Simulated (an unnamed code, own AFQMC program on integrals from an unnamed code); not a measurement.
**B₂H (doublet): quantum Monte Carlo beside coupled cluster at distance B1–B2 = 1.247 Å, 6-31G**

Aim: compute B₂H (doublet) with auxiliary-field quantum Monte Carlo on the same integrals as coupled cluster, and set the energies side by side.

The runs use the unnamed code, Gaussian basis, and an in-house AFQMC program on its integrals; all values are calculated; 6-31G, frozen cores.

To be run: Full CI; PBE (unrestricted); r2SCAN (unrestricted); PBE0 (unrestricted); CCSD(T) on UHF; B3LYP (unrestricted); wB97M-V (unrestricted); B2PLYP (unrestricted); CCSDT(Q) on UHF; CCSDTQ on UHF; Phaseless AFQMC, CISD trial on UHF; CCSD(T) on ROHF; Full CI; Full CI (quartet); CCSDT(Q) on ROHF; CCSDTQ on ROHF; Phaseless AFQMC, CISD trial on ROHF; Free-projection AFQMC, CISD trial on ROHF.

3 further runs of the same task are left out: 3 that didn't finish.

### Step 1. What is computed

The geometry derives from a PBE0/def2-TZVP stationary point (not a proven minimum). One bond is set to the value named and the two fragments are kept rigid.

3 atoms, charge 0, spin multiplicity 2.

Atoms are counted from 1 here; the program's logs count them from 0.

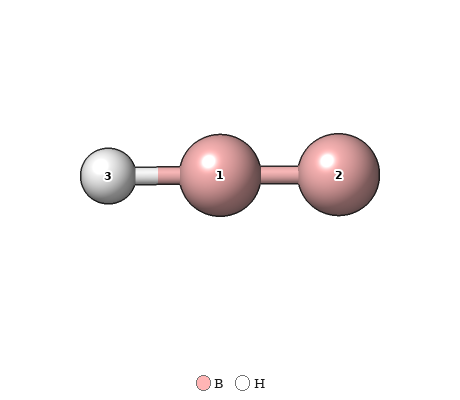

The geometry (boron pink, hydrogen white); atoms are numbered from 1 in the order of the file.

### Step 2. Full CI

in.yaml reads:

```yaml
crystal:
  periodic: [false, false, false]
  atoms:
    - {symbol: B, position_ang: [0.000000, 0.000000, 0.023185]}
    - {symbol: B, position_ang: [0.000000, 0.000000, -1.223815]}
    - {symbol: H, position_ang: [0.000000, 0.000000, 1.200629]}
basis:
  gaussian: {orbitals: 6-31G}
magnetization: {spin_polarized: false, initial_magnetization: 1}
correlation: {method: fci, electrons: outside_noble_gas}
```

The run is started by

```sh
> dft run in.yaml --threads 1 --pin off --events-out ev --progress --plain --max-ram 16896MiB --backend cuda --devices 0, --max-vram 18GiB
```

Output, shortened:

```text
Functional definition: HF
  name "HF"
  cite "Fock, Z. Phys. 61, 126 (1930) doi:10.1007/BF01340294"
  parent pbe
[...]
437 factors; integrals over basis functions are off by at most 1.3e-7 eV
[...]
mean field -1350.28678954 eV, -49.6221242582 hartree, gradient 2.6e-6 eV, S^2 0.750000; 9 other end points of the search recorded, 0 dependent functions left out
[...]
determinant -1350.28678954 eV, -49.6221242582 hartree, with singles and doubles -1352.85289207 eV, -49.7164267869 hartree
determinant -1349.54255251 eV, -49.5947740519 hartree, with singles and doubles -1352.49575748 eV, -49.7033023329 hartree
determinant -1350.28678954 eV, -49.6221242582 hartree, with singles and doubles -1352.86288553 eV, -49.7167940399 hartree
determinant -1349.54255251 eV, -49.5947740519 hartree, with singles and doubles -1352.49748248 eV, -49.7033657255 hartree
unrestricted determinant -1351.33459165 eV, -49.6606302755 hartree, S^2 1.7509
2 core orbitals not correlated: weight in the atoms' cores, before any rotation towards them, 1.000 or more for the frozen orbitals, at most 0.000 for the correlated occupied ones
reference -1350.28678954 eV, -49.6221242582 hartree; 4, 3 occupied and 14, 15 virtual orbitals, 437 factors
state -1353.07049518 eV, -49.7244235536 hartree
Total energy: -1353.07049518 eV, -49.7244235536 hartree
```

It took 3.4 s on 1 × NVIDIA H100 80GB HBM3 with 1 thread of AMD EPYC 7R13 (Zen 3), shared host; peak host memory 0.83 GiB.

From the report: 625,600 determinants, symmetry A1.

### Step 3. PBE (unrestricted)

Changes to in.yaml since step 2:

```diff
@@ -8,3 +8,4 @@
   gaussian: {orbitals: 6-31G}
-magnetization: {spin_polarized: false, initial_magnetization: 1}
-correlation: {method: fci, electrons: outside_noble_gas}
+magnetization: {spin_polarized: true, initial_magnetization: 1}
+hamiltonian: {xc: {name: PBE}}
+output: {orbitals: {seedname: orbitals}}
```

The run is started by

```sh
> dft run in.yaml --threads 1 --pin off --events-out ev --progress --plain --max-ram 5632MiB --backend cpu
```

Output, shortened:

```text
Functional definition: PBE
  name "PBE"
  cite "Perdew, Burke & Ernzerhof, Phys. Rev. Lett. 77, 3865 (1996) doi:10.1103/PhysRevLett.77.3865"
  parent pbe
[...]
284 factors; integrals over basis functions are off by at most 1.9e-4 eV
[...]
mean field -1357.49894180 eV, -49.8871659653 hartree, gradient 5.8e-6 eV, S^2 1.750193; 13 other end points of the search recorded, 0 dependent functions left out
reference -1357.49896734 eV, -49.8871669037 hartree; 6, 5 occupied and 14, 15 virtual orbitals, 284 factors
Total energy: -1357.49896734 eV, -49.8871669037 hartree
```

Run time: 2.3 s. Hardware: 1 thread of AMD EPYC 7R13 (Zen 3), shared host; peak memory 0.72 GiB.

From the report: ⟨S²⟩ of the determinant 1.750 (pure doublet: 0.75). The determinant is far from a pure spin state, so its energy mixes those of several spin states (harmless only where they are near-degenerate, as at dissociation).

### Step 4. r2SCAN (unrestricted)

Changes to in.yaml since step 3:

```diff
@@ -9,3 +9,2 @@
 magnetization: {spin_polarized: true, initial_magnetization: 1}
-hamiltonian: {xc: {name: PBE}}
-output: {orbitals: {seedname: orbitals}}
+hamiltonian: {xc: {name: r2SCAN}}
```

Launched as before.

Output, shortened:

```text
Functional definition: r2SCAN
  name "r2SCAN"
  cite "Furness, Kaplan, Ning, Perdew & Sun, J. Phys. Chem. Lett. 11, 8208 (2020) doi:10.1021/acs.jpclett.0c02405"
  cite "Furness, Kaplan, Ning, Perdew & Sun, J. Phys. Chem. Lett. 11, 9248 (2020) doi:10.1021/acs.jpclett.0c03077"
  parent r2scan
[...]
284 factors; integrals over basis functions are off by at most 1.9e-4 eV
[...]
mean field -1359.09396759 eV, -49.9457820818 hartree, gradient 1.4e-5 eV, S^2 1.750418; 9 other end points of the search recorded, 0 dependent functions left out
reference -1359.09397414 eV, -49.9457823226 hartree; 6, 5 occupied and 14, 15 virtual orbitals, 284 factors
Total energy: -1359.09397414 eV, -49.9457823226 hartree
```

Run time: 2.7 s. Hardware: 1 thread of AMD EPYC 7R13 (Zen 3), shared host; peak memory 0.72 GiB.

From the report: ⟨S²⟩ of the determinant 1.750 (pure doublet: 0.75). The determinant is far from a pure spin state, so its energy mixes those of several spin states (harmless only where they are near-degenerate, as at dissociation).

### Step 5. PBE0 (unrestricted)

Changes to in.yaml since step 4:

```diff
@@ -9,2 +9,3 @@
 magnetization: {spin_polarized: true, initial_magnetization: 1}
-hamiltonian: {xc: {name: r2SCAN}}
+hamiltonian: {xc: {name: PBE0}}
+output: {orbitals: {seedname: orbitals}}
```

Launched as before.

Output, shortened:

```text
Functional definition: PBE0
  name "PBE0"
  cite "Adamo & Barone, J. Chem. Phys. 110, 6158 (1999) doi:10.1063/1.478522"
  cite "Perdew, Burke & Ernzerhof, Phys. Rev. Lett. 77, 3865 (1996) doi:10.1103/PhysRevLett.77.3865"
  parent pbe
[...]
284 factors; integrals over basis functions are off by at most 1.9e-4 eV
[...]
mean field -1357.91822025 eV, -49.9025741642 hartree, gradient 1.0e-5 eV, S^2 1.750302; 8 other end points of the search recorded, 0 dependent functions left out
reference -1357.91823937 eV, -49.9025748667 hartree; 6, 5 occupied and 14, 15 virtual orbitals, 284 factors
Total energy: -1357.91823937 eV, -49.9025748667 hartree
```

Wall time 1.4 s (1 thread of AMD EPYC 7R13 (Zen 3), shared host); peak memory 0.72 GiB.

From the report: ⟨S²⟩ of the determinant 1.750 (pure doublet: 0.75). The determinant is far from a pure spin state, so its energy mixes those of several spin states (harmless only where they are near-degenerate, as at dissociation).

### Step 6. CCSD(T) on UHF

Changes to in.yaml since step 5:

```diff
@@ -9,3 +9,2 @@
 magnetization: {spin_polarized: true, initial_magnetization: 1}
-hamiltonian: {xc: {name: PBE0}}
-output: {orbitals: {seedname: orbitals}}
+correlation: {method: ccsd_t, electrons: outside_noble_gas, hamiltonian_folder: ham}
```

The run is started by

```sh
> dft run in.yaml --threads 1 --pin off --events-out ev --progress --plain --max-ram 16896MiB --backend cuda --devices 0, --max-vram 18GiB
```

Output, shortened:

```text
Functional definition: HF
  name "HF"
  cite "Fock, Z. Phys. 61, 126 (1930) doi:10.1007/BF01340294"
  parent pbe
[...]
284 factors; integrals over basis functions are off by at most 1.9e-4 eV
[...]
mean field -1351.33457674 eV, -49.6606297278 hartree, gradient 1.1e-6 eV, S^2 1.750868; 16 other end points of the search recorded, 0 dependent functions left out
determinant -1351.33457674 eV, -49.6606297278 hartree, with singles and doubles -1353.83328721 eV, -49.7524556439 hartree
[...]
reference -1351.33457674 eV, -49.6606297278 hartree; 4, 3 occupied and 14, 15 virtual orbitals, 284 factors
second order -1.60479201 eV of doubles, -0.00000000 eV of singles
cycle   1  -2.64081238 eV  change    9.6e-7 eV  update   2.9e-6
perturbative correction -0.37629053 eV, -0.0138284221 hartree
WARN: the results are in doubt because among natural orbitals full CI differs from the method by +1.442 eV
Total energy: -1354.35167965 eV, -49.7715062147 hartree
In doubt: among natural orbitals full CI differs from the method by +1.442 eV
```

Wall time 7 s (1 × NVIDIA H100 80GB HBM3 with 1 thread of AMD EPYC 7R13 (Zen 3), shared host); peak host memory 0.82 GiB.

From the report: ⟨S²⟩ of the determinant 1.751 (pure doublet: 0.75); correlation -3.0171 eV; T1 0.022; largest double amplitude 0.52. The determinant is far from a pure spin state, so its energy mixes those of several spin states (harmless only where they are near-degenerate, as at dissociation). Mind the lines of doubt at the end of the log.

This run also writes the integrals to the folder ham.

### Step 7. B3LYP (unrestricted)

Changes to in.yaml since step 6:

```diff
@@ -9,2 +9,2 @@
 magnetization: {spin_polarized: true, initial_magnetization: 1}
-correlation: {method: ccsd_t, electrons: outside_noble_gas, hamiltonian_folder: ham}
+hamiltonian: {xc: {name: B3LYP}}
```

The run is started by

```sh
> dft run in.yaml --threads 1 --pin off --events-out ev --progress --plain --max-ram 5632MiB --backend cpu
```

Output, shortened:

```text
Functional definition: B3LYP
  name "B3LYP"
  cite "Stephens, Devlin, Chabalowski & Frisch, J. Phys. Chem. 98, 11623 (1994) doi:10.1021/j100096a001"
  cite "Becke, Phys. Rev. A 38, 3098 (1988) doi:10.1103/PhysRevA.38.3098"
  cite "Lee, Yang & Parr, Phys. Rev. B 37, 785 (1988) doi:10.1103/PhysRevB.37.785"
  cite "Vosko, Wilk & Nusair, Can. J. Phys. 58, 1200 (1980) doi:10.1139/p80-159"
[...]
284 factors; integrals over basis functions are off by at most 1.9e-4 eV
[...]
mean field -1360.22158180 eV, -49.9872211400 hartree, gradient 4.5e-6 eV, S^2 1.750280; 8 other end points of the search recorded, 0 dependent functions left out
reference -1360.22176057 eV, -49.9872277097 hartree; 6, 5 occupied and 14, 15 virtual orbitals, 284 factors
Total energy: -1360.22176057 eV, -49.9872277097 hartree
```

Run time: 1.6 s. Hardware: 1 thread of AMD EPYC 7R13 (Zen 3), shared host; peak memory 0.72 GiB.

From the report: ⟨S²⟩ of the determinant 1.750 (pure doublet: 0.75). The determinant is far from a pure spin state, so its energy mixes those of several spin states (harmless only where they are near-degenerate, as at dissociation).

### Step 8. wB97M-V (unrestricted)

Changes to in.yaml since step 7:

```diff
@@ -9,2 +9,3 @@
 magnetization: {spin_polarized: true, initial_magnetization: 1}
-hamiltonian: {xc: {name: B3LYP}}
+hamiltonian: {xc: {name: wB97M-V}}
+output: {orbitals: {seedname: orbitals}}
```

The command is unchanged.

Output, shortened:

```text
Functional definition: wB97M-V
  name "wB97M-V"
  cite "Mardirossian & Head-Gordon, J. Chem. Phys. 144, 214110 (2016) doi:10.1063/1.4952647"
  cite "Becke, J. Chem. Phys. 107, 8554 (1997) doi:10.1063/1.475007"
  cite "Vydrov & Van Voorhis, J. Chem. Phys. 133, 244103 (2010) doi:10.1063/1.3521275"
  # Of w^i u^j: cxij and so on, Table III.
[...]
  gx(w, u) = 1 - cx + cx01*u + cx10*w
[...]
284 factors; integrals over basis functions are off by at most 1.9e-4 eV
91 factors; integrals over basis functions are off by at most 8.1e-6 eV
[...]
mean field -1358.92001638 eV, -49.9393894929 hartree, gradient 6.0e-6 eV, S^2 1.751883; 6 other end points of the search recorded, 0 dependent functions left out
reference -1358.92004040 eV, -49.9393903756 hartree; 6, 5 occupied and 14, 15 virtual orbitals, 284 factors
Total energy: -1358.92004040 eV, -49.9393903756 hartree
```

Run time: 5.5 s. Hardware: 1 thread of AMD EPYC 7R13 (Zen 3), shared host; peak memory 0.72 GiB.

From the report: ⟨S²⟩ of the determinant 1.752 (pure doublet: 0.75). The determinant is far from a pure spin state, so its energy mixes those of several spin states (harmless only where they are near-degenerate, as at dissociation).

### Step 9. B2PLYP (unrestricted)

Changes to in.yaml since step 8:

```diff
@@ -9,3 +9,3 @@
 magnetization: {spin_polarized: true, initial_magnetization: 1}
-hamiltonian: {xc: {name: wB97M-V}}
-output: {orbitals: {seedname: orbitals}}
+hamiltonian: {xc: {name: B2PLYP}}
+correlation: {electrons: outside_noble_gas}
```

Same command.

Output, shortened:

```text
Functional definition: B2PLYP
  name "B2PLYP"
  cite "Grimme, J. Chem. Phys. 124, 034108 (2006) doi:10.1063/1.2148954"
  cite "Becke, Phys. Rev. A 38, 3098 (1988) doi:10.1103/PhysRevA.38.3098"
  cite "Lee, Yang & Parr, Phys. Rev. B 37, 785 (1988) doi:10.1103/PhysRevB.37.785"
[...]
284 factors; integrals over basis functions are off by at most 1.9e-4 eV
[...]
mean field -1357.19298804 eV, -49.8759223720 hartree, gradient 6.1e-7 eV, S^2 1.750472; 9 other end points of the search recorded, 0 dependent functions left out
2 core orbitals not correlated: weight in the atoms' cores, before any rotation towards them, 1.000 or more for the frozen orbitals, at most 0.000 for the correlated occupied ones
reference -1357.19310061 eV, -49.8759265089 hartree; 4, 3 occupied and 14, 15 virtual orbitals, 284 factors
second order -2.06747789 eV of doubles, -0.00000000 eV of singles
Total energy: -1357.75131964 eV, -49.8964406799 hartree
```

Run time: 1.4 s. Hardware: 1 thread of AMD EPYC 7R13 (Zen 3), shared host; peak memory 0.72 GiB.

From the report: ⟨S²⟩ of the determinant 1.750 (pure doublet: 0.75). The determinant is far from a pure spin state, so its energy mixes those of several spin states (harmless only where they are near-degenerate, as at dissociation).

### Step 10. CCSDT(Q) on UHF

Changes to in.yaml since step 9:

```diff
@@ -9,3 +9,2 @@
 magnetization: {spin_polarized: true, initial_magnetization: 1}
-hamiltonian: {xc: {name: B2PLYP}}
-correlation: {electrons: outside_noble_gas}
+correlation: {method: ccsdt_q, electrons: outside_noble_gas}
```

The run is started by

```sh
> dft run in.yaml --threads 1 --pin off --events-out ev --progress --plain --max-ram 16896MiB --backend cuda --devices 0, --max-vram 18GiB
```

Output, shortened:

```text
Functional definition: HF
  name "HF"
  cite "Fock, Z. Phys. 61, 126 (1930) doi:10.1007/BF01340294"
  parent pbe
[...]
437 factors; integrals over basis functions are off by at most 1.3e-7 eV
[...]
mean field -1351.33459165 eV, -49.6606302757 hartree, gradient 2.6e-6 eV, S^2 1.750868; 16 other end points of the search recorded, 0 dependent functions left out
determinant -1351.33459165 eV, -49.6606302757 hartree, with singles and doubles -1353.83330513 eV, -49.7524563024 hartree
[...]
second order -1.60480487 eV of doubles, -0.00000000 eV of singles
cycle   1  -1.97917141 eV  change   -3.7e-1 eV  update   6.0e-2
[...]
perturbative correction -0.01939666 eV, -0.0007128141 hartree
the amplitudes ended above the screening CCSD energy; trying again from the screening CCSD amplitudes
[...]
cycle  28  -3.16550981 eV  change   -2.4e-7 eV  update   1.2e-7
WARN: the amplitudes ended 0.922 eV above the screening CCSD of this reference; a lower solution may exist
WARN: these amplitudes may be one of several solutions (largest doubles amplitude 0.90, level shift 0.00 eV)
Total energy: -1353.07326638 eV, -49.7245253934 hartree
```

It took 8.5 s on 1 × NVIDIA H100 80GB HBM3 with 1 thread of AMD EPYC 7R13 (Zen 3), shared host; peak host memory 0.84 GiB.

From the report: ⟨S²⟩ of the determinant 1.751 (pure doublet: 0.75); correlation -1.7387 eV; T1 0.012; largest double amplitude 0.90. The determinant is far from a pure spin state, so its energy mixes those of several spin states (harmless only where they are near-degenerate, as at dissociation). The report flags that the cluster equations may have other roots.

[end of part 1 of 3]
